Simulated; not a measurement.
# HCl: crystal structure

HCl, orthorhombic, space group Cmcm (No. 63), a = 4.263 Å, b = 5.799 Å and c = 6.932 Å. The picture shows the structure after relaxing cell and atoms with PBEsol.

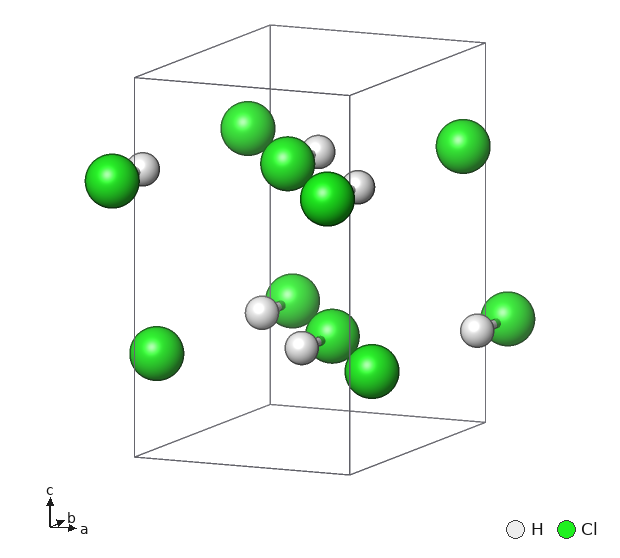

Thin lines mark the conventional cell. Atoms beyond the cell are drawn where they complete the neighbours of those inside.

Each H has one Cl neighbour, 1.30 Å away. Each Cl is bound to one H. The bonds drawn end within small groups of atoms, which aren't bound to one another.

The conventional cell holds 4 formula units in 171.4 Å³, which makes a density of 1.41 g/cm³.

The run (cell relaxation, PBEsol, HCl, 4 atoms, k-mesh 8×8×4, cutoff 420 eV) took 45 s on 4 threads of Arm Neoverse V2, shared host.
